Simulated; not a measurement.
# Ga2SbP3: from a guess to a relaxed structure, part 2 of 3

Aim: relax a trial structure of Ga2SbP3 and see where it ends.

DFT PBE, scalar-relativistic, plane waves, PAW.

### 4 Relaxation on the finer mesh

The end of the coarse run is made exact in the group found at a tolerance of 0.06 Å and reduced to its primitive cell.

input.yaml reads:

```yaml
crystal:
  lattice:
    - [3.8381211787, 2.2159402957, 3.1106985789]
    - [-3.8381211787, 2.2159402957, 3.1106985789]
    - [0.0, -4.4318805914, 3.1106985789]
  atoms:
    - { symbol: Ga, position: [0.7856120757, 0.7856120757, 0.7856120757] }
    - { symbol: Ga, position: [0.2143879243, 0.2143879243, 0.2143879243] }
    - { symbol: Sb, position: [0.5, 0.5, 0.5] }
    - { symbol: P, position: [0.0, 0.5, 0.0] }
    - { symbol: P, position: [0.0, 0.0, 0.5] }
    - { symbol: P, position: [0.5, 0.0, 0.0] }
basis:
  ecutwfc: 420
kpoints:
  mp_grid: { grid: [6, 6, 6] }
hamiltonian:
  xc: pbe
scf:
  occupations: { method: gaussian, width: 0.1 }
output:
  forces: true
  stress: true
  eigenvalues: true
  write_density: true
  write_potential: true
  elf: true
  volumetric_format: npy
relax:
  adjacent_minimum: "off"
  f_tol: 0.01
  max_steps: 80
  cell: { stress_tol: 0.05 }
```

Run with:

```bash
$ dft run input.yaml --threads 1 --pin off --max-ram 2560MiB --backend cpu --events-out ev --progress --plain --runs-dir out
```

Output:

```text
Warning: RAYON_NUM_THREADS=1 ignored (pool sized by the plan → 1); use --threads N
Engine: dft, x86_64-unknown-linux-gnu
Pseudopotentials: kind: paw
Pseudopotential: Ga, paw, valence charge 13, recommended cutoff 420 eV (normal), Ga.paw
Pseudopotential: Sb, paw, valence charge 15, recommended cutoff 420 eV (normal), Sb.paw
Pseudopotential: P, paw, valence charge 5, recommended cutoff 420 eV (normal), P.paw
Functional definition: PBE
  parameter kappa = 0.804
  parameter beta = 0.06672455060314922
  exchange = pbe_x(kappa = kappa, mu = beta*pi^2/3)
  correlation = pbe_c(beta = beta)
Crystal: 6 atoms, lattice volume = 158.740 Å³
Basis set: ecut = 420 eV, 3077 PW (Γ), exchange–correlation on 80×80×80 points (8 copies of the dense FFT grid, shifted against one another)
Bands: 34, of which v1, the nominal top of the filled ones, is band 28 counted from 1 (27 counted from 0)
Symmetry: 12 space group operations
Space group: R-3m (ITA 166), of the structure as read, at distance tolerance 5.4e-5 Å
k-points: 32 of 216
Non-local potential: Ga, projectors of the file, l = 0: 2, l = 1: 2, l = 2: 3, l = 3: 1
Non-local potential: Sb, projectors of the file, l = 0: 2, l = 1: 2, l = 2: 2, l = 3: 2
Non-local potential: P, projectors of the file, l = 0: 2, l = 1: 2, l = 2: 2
PAW form: soft (Blöchl's): semilocal exchange-correlation on the pseudo side does not see the compensation charge
PAW one-centre angular grid: Ga, 590 points (default); XC on 64 Gauss nodes
PAW one-centre angular grid: Sb, 590 points (default); XC on 64 Gauss nodes
PAW one-centre angular grid: P, 110 points (default); XC on 64 Gauss nodes
Initial density: superposition of atomic densities (neutral atoms: chi_scale 0, normalization atom), corrected by the library's trained network
Initial wavefunctions: pseudopotential atomic-orbital guess
Functional: x = pbe(κ = 0.804, μ = 0.2195149727645171), c = pbe(β = 0.06672455060314922)
SCF iter   1: F=—  HF=-16312.404128 eV  |F-HF|=—  |Δ(HF+E_count)|=         —  Δρ=3.47e-3  dr2=2.77e-2  ethr=1.77e-3  ⟨swp⟩=8.8  Hψ=5251  notcnv=0
preconditioner: auto → Kerker (q_TF=auto, 2.293 Å⁻¹)  [metal: Δε(μ)=0.010 eV  Ē_g=11.168 eV  σ=0.100 eV  W_gap=0.06  n_scr=26 (ndim 8)  ℏωp=20.0 eV  f_vac=0.001  D(μ)=6.29/eV (n_scr^D=56)]
SCF iter   2: F=—  HF=-16312.395918 eV  |F-HF|=—  |Δ(HF+E_count)|=   8.21e-3  Δρ=1.75e-3  dr2=9.69e-3  ethr=4.94e-5  ⟨swp⟩=2.1  Hψ=1620  notcnv=0
SCF iter   3: F=—  HF=-16312.395206 eV  |F-HF|=—  |Δ(HF+E_count)|=   7.12e-4  Δρ=6.58e-4  dr2=4.91e-4  ethr=1.73e-5  ⟨swp⟩=2.4  Hψ=1865  notcnv=0
SCF iter   4: F=—  HF=-16312.394932 eV  |F-HF|=—  |Δ(HF+E_count)|=   2.74e-4  Δρ=2.69e-4  dr2=1.41e-4  ethr=8.77e-7  ⟨swp⟩=2.0  Hψ=1807  notcnv=0
SCF iter   5: F=—  HF=-16312.394980 eV  |F-HF|=—  |Δ(HF+E_count)|=   4.78e-5  Δρ=1.41e-4  dr2=4.55e-5  ethr=2.51e-7  ⟨swp⟩=2.0  Hψ=1884  notcnv=0
SCF iter   6: F=—  HF=-16312.395021 eV  |F-HF|=—  |Δ(HF+E_count)|=   4.09e-5  Δρ=4.62e-5  dr2=4.24e-6  ethr=8.13e-8  ⟨swp⟩=2.0  Hψ=1803  notcnv=0
SCF iter   7: F=—  HF=-16312.395023 eV  |F-HF|=—  |Δ(HF+E_count)|=   2.07e-6  Δρ=1.13e-5  dr2=2.35e-7  ethr=7.57e-9  ⟨swp⟩=2.0  Hψ=1807  notcnv=0
SCF iter   8: F=-16312.395023 eV  HF=-16312.395023 eV  |F-HF|=9.53e-9  |Δ(HF+E_count)|=   1.75e-7  Δρ=2.91e-6  dr2=2.63e-8  ethr=1.79e-10  ⟨swp⟩=15.1  Hψ=8640  notcnv=0
SCF 1 converged in 8 iterations: F = -16312.395023 eV  dr2 = 2.63e-8
relax step   1: F+E_penalty+E_count = -16312.39502332 eV  Δ(F+E_penalty+E_count) = +0.000e0 eV  max|allowed force component| = 1.359e-1 eV/Å  Δτ_max = 0.0000 Å  P = -0.278 GPa  Ω = 158.740 Å³  (8 SCF iters, dr2 threshold 1.00e-7 eV, accepted)
Crystal: 6 atoms, lattice volume = 158.527 Å³
Initial density: handed on by an earlier stage of this run
Initial wavefunctions: those handed on with the density
iter 1 solved again at ethr=4.72e-6 eV; its pass at ethr=3.10e-3 eV (dr2=2.64e-3 eV) is discarded
SCF iter   1: F=—  HF=-16312.399164 eV  |F-HF|=—  |Δ(HF+E_count)|=         —  Δρ=9.05e-4  dr2=2.84e-3  ethr=4.72e-6  ⟨swp⟩=2.1  Hψ=5542  notcnv=0
preconditioner: auto → Kerker (q_TF=auto, 2.294 Å⁻¹)  [metal: Δε(μ)=0.026 eV  Ē_g=11.153 eV  σ=0.100 eV  W_gap=0.15  n_scr=26 (ndim 8)  ℏωp=20.0 eV  f_vac=0.000  D(μ)=6.32/eV (n_scr^D=56)]
SCF iter   2: F=—  HF=-16312.398898 eV  |F-HF|=—  |Δ(HF+E_count)|=   2.66e-4  Δρ=4.89e-4  dr2=9.28e-4  ethr=4.72e-6  ⟨swp⟩=1.0  Hψ=1088  notcnv=0
SCF iter   3: F=—  HF=-16312.398771 eV  |F-HF|=—  |Δ(HF+E_count)|=   1.27e-4  Δρ=7.18e-5  dr2=9.52e-6  ethr=1.66e-6  ⟨swp⟩=2.2  Hψ=1287  notcnv=0
SCF iter   4: F=—  HF=-16312.398782 eV  |F-HF|=—  |Δ(HF+E_count)|=   1.07e-5  Δρ=2.57e-5  dr2=7.80e-7  ethr=1.70e-8  ⟨swp⟩=2.5  Hψ=1894  notcnv=0
iter 5 did not close the SCF: its close was put off for the readings that it lacked (scf_convergence_deferred on its scf_iter line)
SCF iter   5: F=-16312.398781 eV  HF=-16312.398782 eV  |F-HF|=3.73e-8  |Δ(HF+E_count)|=   5.62e-7  Δρ=1.08e-5  dr2=2.08e-7  ethr=1.39e-9  ⟨swp⟩=2.0  Hψ=1798  notcnv=0
SCF iter   6: F=-16312.398782 eV  HF=-16312.398782 eV  |F-HF|=1.34e-8  |Δ(HF+E_count)|=   4.59e-8  Δρ=3.63e-6  dr2=3.09e-8  ethr=3.72e-10  ⟨swp⟩=11.9  Hψ=9334  notcnv=0
SCF 2 converged in 6 iterations: F = -16312.398782 eV  dr2 = 3.09e-8
relax step   2: F+E_penalty+E_count = -16312.39878158 eV  Δ(F+E_penalty+E_count) = -3.758e-3 eV  max|allowed force component| = 6.482e-2 eV/Å  Δτ_max = 0.0105 Å  P = -0.184 GPa  Ω = 158.527 Å³  energy of the carried Pulay correction = +4.057e-5 eV  (6 SCF iters, dr2 threshold 6.00e-7 eV, accepted)
Crystal: 6 atoms, lattice volume = 157.756 Å³
Basis set: ecut = 420 eV, 3071 PW (Γ), exchange–correlation on 80×80×80 points (8 copies of the dense FFT grid, shifted against one another)
iter 1 solved again at ethr=5.11e-6 eV; its pass at ethr=3.10e-3 eV (dr2=2.86e-3 eV) is discarded
SCF iter   1: F=—  HF=-16312.400634 eV  |F-HF|=—  |Δ(HF+E_count)|=         —  Δρ=9.77e-4  dr2=3.06e-3  ethr=5.11e-6  ⟨swp⟩=2.2  Hψ=5118  notcnv=0
preconditioner: auto → Kerker (q_TF=auto, 2.296 Å⁻¹)  [metal: Δε(μ)=0.020 eV  Ē_g=11.171 eV  σ=0.100 eV  W_gap=0.12  n_scr=26 (ndim 8)  ℏωp=20.1 eV  f_vac=0.000  D(μ)=6.23/eV (n_scr^D=56)]
SCF iter   2: F=—  HF=-16312.400347 eV  |F-HF|=—  |Δ(HF+E_count)|=   2.86e-4  Δρ=5.35e-4  dr2=1.03e-3  ethr=5.11e-6  ⟨swp⟩=1.0  Hψ=1088  notcnv=0
SCF iter   3: F=—  HF=-16312.400210 eV  |F-HF|=—  |Δ(HF+E_count)|=   1.37e-4  Δρ=8.02e-5  dr2=1.04e-5  ethr=1.84e-6  ⟨swp⟩=1.4  Hψ=1205  notcnv=0
SCF iter   4: F=—  HF=-16312.400233 eV  |F-HF|=—  |Δ(HF+E_count)|=   2.22e-5  Δρ=4.89e-5  dr2=2.09e-6  ethr=1.85e-8  ⟨swp⟩=2.8  Hψ=1970  notcnv=0
SCF iter   5: F=—  HF=-16312.400230 eV  |F-HF|=—  |Δ(HF+E_count)|=   2.94e-6  Δρ=1.10e-5  dr2=2.77e-7  ethr=3.73e-9  ⟨swp⟩=2.0  Hψ=1761  notcnv=0
SCF iter   6: F=-16312.400230 eV  HF=-16312.400230 eV  |F-HF|=1.51e-8  |Δ(HF+E_count)|=   1.50e-7  Δρ=4.00e-6  dr2=3.83e-8  ethr=4.69e-10  ⟨swp⟩=12.5  Hψ=8470  notcnv=0
SCF 3 converged in 6 iterations: F = -16312.400230 eV  dr2 = 3.83e-8
relax step   3: F+E_penalty+E_count = -16312.40022994 eV  Δ(F+E_penalty+E_count) = -1.448e-3 eV  max|allowed force component| = 1.164e-2 eV/Å  Δτ_max = 0.0119 Å  P = +0.054 GPa  Ω = 157.756 Å³  energy of the carried Pulay correction = +1.880e-4 eV  (6 SCF iters, dr2 threshold 2.63e-7 eV, accepted)
[... from here on, the SCF cycles and remarks between the steps are left out ...]
relax step   4: F+E_penalty+E_count = -16312.40050752 eV  Δ(F+E_penalty+E_count) = -2.776e-4 eV  max|allowed force component| = 4.022e-3 eV/Å  Δτ_max = 0.0069 Å  P = +0.004 GPa  Ω = 157.818 Å³  energy of the carried Pulay correction = +1.762e-4 eV  (6 SCF iters, dr2 threshold 1.72e-8 eV, accepted)
relax step   5: F+E_penalty+E_count = -16312.40446187 eV  Δ(F+E_penalty+E_count) = -3.954e-3 eV  max|allowed force component| = 6.863e-2 eV/Å  Δτ_max = 0.1069 Å  P = -0.512 GPa  Ω = 157.451 Å³  energy of the carried Pulay correction = +2.464e-4 eV  (9 SCF iters, dr2 threshold 1.87e-8 eV, accepted)
relax step   6: F+E_penalty+E_count = -16312.42998836 eV  Δ(F+E_penalty+E_count) = -2.553e-2 eV  max|allowed force component| = 5.442e-2 eV/Å  Δτ_max = 0.1569 Å  P = -0.944 GPa  Ω = 154.941 Å³  energy of the carried Pulay correction = +7.322e-4 eV  (7 SCF iters, dr2 threshold 6.00e-7 eV, accepted)
relax step   7: F+E_penalty+E_count = -16312.49728874 eV  Δ(F+E_penalty+E_count) = -6.730e-2 eV  max|allowed force component| = 6.455e-2 eV/Å  Δτ_max = 0.1271 Å  P = -0.223 GPa  Ω = 150.225 Å³  energy of the carried Pulay correction = +1.666e-3 eV  (8 SCF iters, dr2 threshold 6.00e-7 eV, accepted)
relax step   8: F+E_penalty+E_count = -16312.40016153 eV  Δ(F+E_penalty+E_count) = +9.713e-2 eV  max|allowed force component| = 1.050e0 eV/Å  Δτ_max = 0.1540 Å  P = +1.220 GPa  Ω = 146.477 Å³  energy of the carried Pulay correction = +2.430e-3 eV  (8 SCF iters, dr2 threshold 6.00e-7 eV, rejected (line search))
relax step   9: F+E_penalty+E_count = -16312.48173427 eV  Δ(F+E_penalty+E_count) = +1.555e-2 eV  max|allowed force component| = 2.930e-1 eV/Å  Δτ_max = 0.0122 Å  P = +1.473 GPa  Ω = 145.500 Å³  energy of the carried Pulay correction = +2.631e-3 eV  (12 SCF iters, rejected (line search))
relax step  10: F+E_penalty+E_count = -16312.50772815 eV  Δ(F+E_penalty+E_count) = -1.044e-2 eV  max|allowed force component| = 6.074e-2 eV/Å  Δτ_max = 0.0224 Å  P = -0.077 GPa  Ω = 149.511 Å³  energy of the carried Pulay correction = +1.810e-3 eV  (11 SCF iters, accepted)
relax step  11: F+E_penalty+E_count = -16312.51168910 eV  Δ(F+E_penalty+E_count) = -3.961e-3 eV  max|allowed force component| = 1.744e-2 eV/Å  Δτ_max = 0.0280 Å  P = +0.025 GPa  Ω = 149.047 Å³  energy of the carried Pulay correction = +1.904e-3 eV  (7 SCF iters, dr2 threshold 4.64e-7 eV, accepted)
relax step  12: F+E_penalty+E_count = -16312.51173554 eV  Δ(F+E_penalty+E_count) = -4.644e-5 eV  max|allowed force component| = 2.695e-5 eV/Å  Δτ_max = 0.0035 Å  P = -0.001 GPa  Ω = 149.137 Å³  energy of the carried Pulay correction = +1.886e-3 eV  (6 SCF iters, dr2 threshold 1.90e-8 eV, accepted)
Basis set: ecut = 420 eV, 2871 PW (Γ), exchange–correlation on 72×72×72 points (8 copies of the dense FFT grid, shifted against one another)
Initial wavefunctions: pseudopotential atomic-orbital guess (no wavefunctions were taken with the density)
iter 1 solved again at ethr=6.70e-7 eV; its pass at ethr=3.10e-3 eV (dr2=3.75e-4 eV) is discarded
SCF iter   1: F=—  HF=-16312.508243 eV  |F-HF|=—  |Δ(HF+E_count)|=         —  Δρ=4.81e-4  dr2=1.11e-5  ethr=6.70e-7  ⟨swp⟩=3.5  Hψ=8600  notcnv=0
preconditioner: auto → Kerker (q_TF=auto, 2.317 Å⁻¹)  [metal: Δε(μ)=0.056 eV  Ē_g=11.027 eV  σ=0.100 eV  W_gap=0.31  n_scr=24 (ndim 8)  ℏωp=20.6 eV  f_vac=0.001  D(μ)=5.02/eV (n_scr^D=32)]
SCF iter   2: F=—  HF=-16312.511177 eV  |F-HF|=—  |Δ(HF+E_count)|=   2.93e-3  Δρ=2.50e-4  dr2=4.64e-6  ethr=1.98e-8  ⟨swp⟩=2.1  Hψ=1829  notcnv=0
SCF iter   3: F=—  HF=-16312.512159 eV  |F-HF|=—  |Δ(HF+E_count)|=   9.82e-4  Δρ=4.88e-5  dr2=1.45e-7  ethr=8.28e-9  ⟨swp⟩=2.0  Hψ=1811  notcnv=0
SCF iter   4: F=—  HF=-16312.512198 eV  |F-HF|=—  |Δ(HF+E_count)|=   3.87e-5  Δρ=6.03e-6  dr2=2.51e-8  ethr=2.59e-10  ⟨swp⟩=2.0  Hψ=1836  notcnv=0
SCF iter   5: F=—  HF=-16312.512198 eV  |F-HF|=—  |Δ(HF+E_count)|=   3.90e-7  Δρ=1.54e-6  dr2=5.41e-9  ethr=4.48e-11  ⟨swp⟩=2.0  Hψ=1813  notcnv=0
SCF iter   6: F=—  HF=-16312.512198 eV  |F-HF|=—  |Δ(HF+E_count)|=   3.78e-9  Δρ=8.86e-7  dr2=1.32e-9  ethr=9.67e-12  ⟨swp⟩=2.4  Hψ=1806  notcnv=0
SCF iter   7: F=—  HF=-16312.512198 eV  |F-HF|=—  |Δ(HF+E_count)|=   7.20e-9  Δρ=2.88e-7  dr2=2.63e-10  ethr=2.36e-12  ⟨swp⟩=2.2  Hψ=1314  notcnv=0
SCF iter   8: F=-16312.512198 eV  HF=-16312.512198 eV  |F-HF|=3.64e-12  |Δ(HF+E_count)|=  1.27e-10  Δρ=6.51e-8  dr2=1.52e-11  ethr=1.00e-12  ⟨swp⟩=9.4  Hψ=6097  notcnv=0
SCF 13 converged in 8 iterations: F = -16312.512198 eV  dr2 = 1.52e-11
relax step  13: F+E_penalty+E_count = -16312.51219796 eV  Δ(F+E_penalty+E_count) = -4.624e-4 eV  max|allowed force component| = 3.854e-4 eV/Å  Δτ_max = 0.0000 Å  P = +0.012 GPa  Ω = 149.137 Å³  stress off target by 2.37e-2 GPa  SCF on the basis re-selected at this cell (its energy is not comparable with the rows above)  (8 SCF iters)
basis re-selected at this cell: Δ(F+E_penalty+E_count) = -4.624e-4 eV, ΔP = +0.013 GPa vs the last step (what re-selecting the basis moved, of the pressure what is left beyond the Pulay correction that the steps carried, after the strain that the cell walked since its last selection, with what the two solves' SCF thresholds leave and, on support functions, any second-order correction that the steps lacked; it is no measure of the basis error at this ecutwfc). The dense FFT grid was sized anew with the basis: this SCF ran on 36×36×36 points, the steps before it on 40×40×40, so part of this shift can come from that change (see relax.cell in the input reference). This SCF's stress stands 2.37e-2 GPa from its target on what of the cell is left free (relax.cell.stress_tol is 5.00e-2 GPa) and its largest allowed force component is 3.85e-4 eV/Å (relax.f_tol is 1.00e-2 eV/Å): within both
SCF converged after 8 iterations
Free energy (F): -16312.512198 eV
Harris-Foulkes:  -16312.512198 eV  (|F-HF|=3.64e-12)
Internal energy: -16312.487113 eV  (E = F + TS)
E sigma→0 (E₀):  -16312.499655 eV
Entropy (-TS):   -0.025085 eV (-4.181 meV/atom)
Fermi energy:    6.174898 eV
--- Per-component energies (eV) ---
  E_band       = -380.824300
  E_kinetic    = 636.948715
  E_local      = -6855.044474  (includes V_loc(G=0)·N_el)
  E_nonlocal   = 1310.760131
  E_hartree    = 3122.208896
  E_xc         = -454.480818
  E_vxc        = -385.591457  (∫ρ·V_xc dr)
  E_paw        = -10256.857823  (= ΣΔE_a)
  E_vpaw       = -1332.314892  (= ΣTr[D̂ρ^β])
  E_aug_tail   = -0.000215  (compensation charges beyond the density's cutoff)
  E_ewald      = -3816.021525
  E_smearing   = -0.025085  (= −TS)
  E_closure    = -0.000000  (closes the sum)
  Σ components = -16312.512198   (vs F -16312.512198, Δ=0.00e0)
--- Forces (eV/Å), atoms counted from 1 ---
  atom   1  Ga    -0.00000000     0.00000000     0.00038541
  atom   2  Ga     0.00000000    -0.00000000    -0.00038541
  atom   3  Sb     0.00000000     0.00000000    -0.00000000
  atom   4  P      0.00000000     0.00000000     0.00000000
  atom   5  P     -0.00000000    -0.00000000    -0.00000000
  atom   6  P      0.00000000    -0.00000000     0.00000000
  max |Σ_I F_I| component: 5.78e-19 eV/Å
--- Stress (GPa, compression-positive) ---
        0.023723       0.000000      -0.000000
        0.000000       0.023723       0.000000
       -0.000000       0.000000      -0.012083
  P = ⅓ Tr σ = 0.0118 GPa (0.118 kbar)
--- Band table (eV; the first three rows and the last of 32) ---
  k-point 0: bands = ["-23.2209", "-23.2209", "-23.1696", "-23.1590", "-23.1590", "-9.1134", "-8.9678", "-8.9678", "-8.9250", "-8.9250", "-8.9018", "-8.9018", "-8.8427", "-8.7962", "-8.7962", "-6.0859", "-3.1257", "-3.1257", "-2.3810", "-1.3148", "1.9856", "1.9856", "3.1628", "3.4752", "3.4752", "5.1259", "5.1866", "6.7280", "6.7280", "7.1338", "7.3928", "7.3928", "8.1515", "8.8010"]
  k-point 1: bands = ["-23.2209", "-23.2209", "-23.1696", "-23.1590", "-23.1590", "-9.1114", "-8.9686", "-8.9640", "-8.9246", "-8.9236", "-8.9059", "-8.9014", "-8.8457", "-8.7970", "-8.7966", "-5.9696", "-3.4462", "-3.1208", "-2.5533", "-0.8174", "1.5661", "2.0193", "3.4272", "3.5931", "3.8915", "4.6403", "5.0430", "6.3642", "6.6076", "7.0162", "7.0381", "7.6709", "8.2450", "9.1598"]
  k-point 2: bands = ["-23.2209", "-23.2208", "-23.1696", "-23.1590", "-23.1590", "-9.1073", "-8.9703", "-8.9530", "-8.9240", "-8.9219", "-8.9167", "-8.9006", "-8.8512", "-8.7987", "-8.7973", "-5.6398", "-4.1695", "-3.1109", "-2.5780", "-0.0491", "1.0301", "2.0845", "3.1559", "3.9353", "4.1443", "4.9042", "5.1886", "5.6950", "6.3270", "6.3612", "6.6793", "7.3992", "9.0335", "9.9630"]
  k-point 31: bands = ["-23.2208", "-23.2208", "-23.1697", "-23.1589", "-23.1589", "-9.0888", "-8.9471", "-8.9471", "-8.9224", "-8.9224", "-8.9163", "-8.9163", "-8.8842", "-8.8002", "-8.8002", "-4.5840", "-3.9066", "-3.9066", "-2.7375", "-2.2664", "1.4406", "1.8929", "1.8929", "4.5188", "4.5188", "5.6483", "6.8562", "6.8562", "7.0881", "7.2625", "7.8035", "7.8035", "9.4911", "9.4911"]
--- Relaxed structure (12 steps of the walk, 10 accepted, 1 SCFs on fresh bases) ---
  F+E_penalty+E_count = -16312.51219796 eV   max|allowed force component| = 3.854e-4 eV/Å   (the final SCF, on the basis selected at the relaxed cell)
  cell:  # Å, volume = 149.1374 Å³
    - [4.021847687410022, 2.32201484496585, 2.661611664820309]
    - [-4.021847687410022, 2.32201484496585, 2.661611664820309]
    - [-2.2217879416328118e-17, -4.6440296899317, 2.661611664820309]
  atoms:
    - { symbol: Ga, position: [0.835666153686669, 0.835666153686669, 0.835666153686669] }
    - { symbol: Ga, position: [0.16433384631333062, 0.16433384631333062, 0.16433384631333062] }
    - { symbol: Sb, position: [0.49999999999999994, 0.49999999999999994, 0.49999999999999994] }
    - { symbol: P, position: [0.0, 0.49999999999999994, -5.551115123125783e-17] }
    - { symbol: P, position: [-5.551115123125783e-17, -5.551115123125783e-17, 0.5] }
    - { symbol: P, position: [0.49999999999999994, 0.0, -5.551115123125783e-17] }
```

Run time: 3.6 min. Hardware: 1 thread of Intel Xeon Platinum 8375C at 2.90GHz (Ice Lake), shared host; peak memory 0.56 GiB.

Relaxation path:

```
step  energy from step 1 (eV/cell)  largest force component (eV/Å)  pressure (GPa)  volume (Å³)
   1                        0.0000                          0.1359           -0.28       158.74
   2                       -0.0038                          0.0648           -0.18       158.53
   3                       -0.0052                          0.0116            0.05       157.76
   4                       -0.0055                          0.0040            0.00       157.82
   5                       -0.0094                          0.0686           -0.51       157.45
   6                       -0.0350                          0.0544           -0.94       154.94
   7                       -0.1023                          0.0645           -0.22       150.22
   8                       -0.0051                          1.0500            1.22       146.48
   9                       -0.0867                          0.2930            1.47       145.50
  10                       -0.1127                          0.0607           -0.08       149.51
  11                       -0.1167                          0.0174            0.02       149.05
  12                       -0.1167                          0.0000            0.00       149.14
  13                       -0.1172                          0.0004            0.01       149.14
```

Step 1 is the start. Step 13 repeats the geometry before it on a plane-wave basis chosen anew for that cell, so its energy need not be comparable with the rows above. Steps 8, 9 were tried and not accepted.

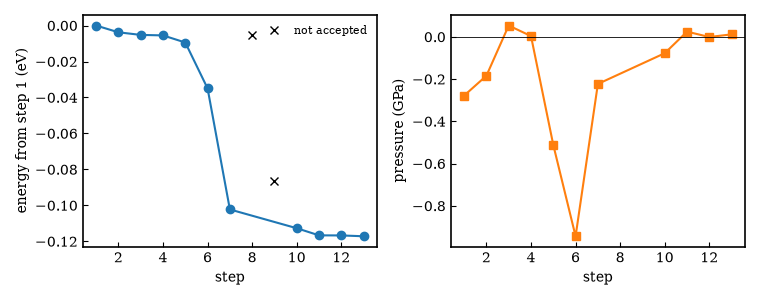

Energy and pressure along the relaxation.

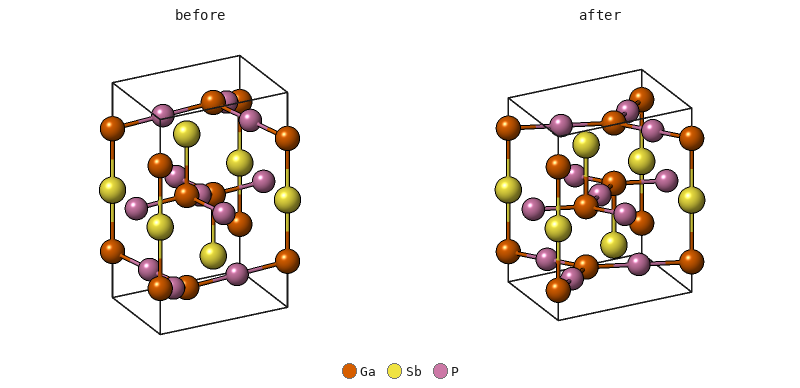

The structure before (left) and after (right) the relaxation, drawn at the same scale.

Lengths and angles in the start's conventional setting:

|  | before | after | change |
| --- | --- | --- | --- |
| a (Å) | 7.676 | 8.044 | +4.8 % |
| b (Å) | 7.676 | 8.044 | +4.8 % |
| c (Å) | 9.332 | 7.985 | -14.4 % |
| volume (Å³/atom) | 26.46 | 24.86 | -6.0 % |
| shortest distance (Å) | 2.260 | 2.322 | +2.7 % |
| space group (0.01 Å) | R-3m | R-3m | same |

Forces and stress were held to the start's 12 operations: a distortion of lower symmetry was not tested.

Axes a, b and c in the maps are those of this run's conventional cell (a, b, c = 8.044, 8.044, 7.985 Å).

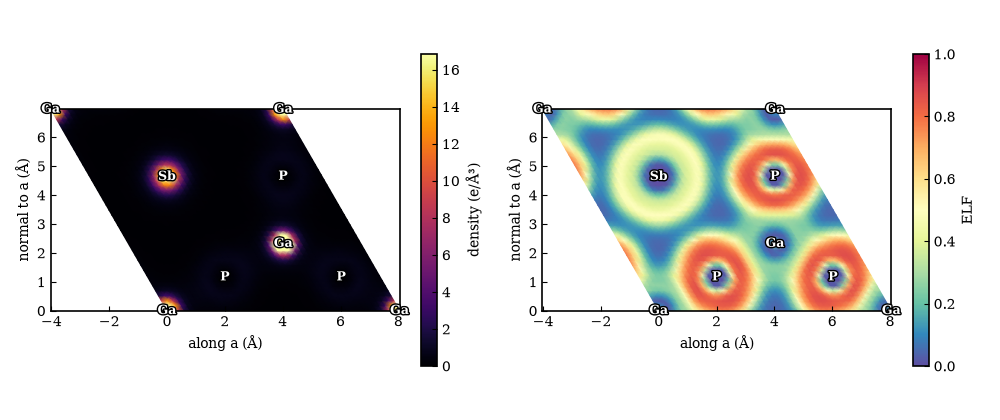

Density (left) and ELF (right) in a lattice plane of the grid's cell (edges 8.04 and 8.04 Å, at 0.164 of the third edge), which holds Ga and Sb and P. Only atoms in the plane are labelled; the density scale stops at 16.85 e/Å³. Both are smooth fields of the valence electrons: close to the nuclei they are not physical.

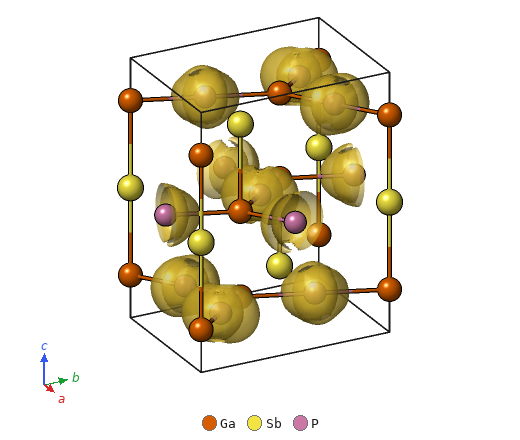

Surface of ELF = 0.80, drawn in one cell.

The highest ELF values outside the cores: 0.87 in the shell around P, 0.9 Å from P; 0.86 on the P–Ga line, 0.8 Å from P; 0.57 on the Sb–Ga line, 1.3 Å from Sb.

(Part 2 of 3 ends here.)
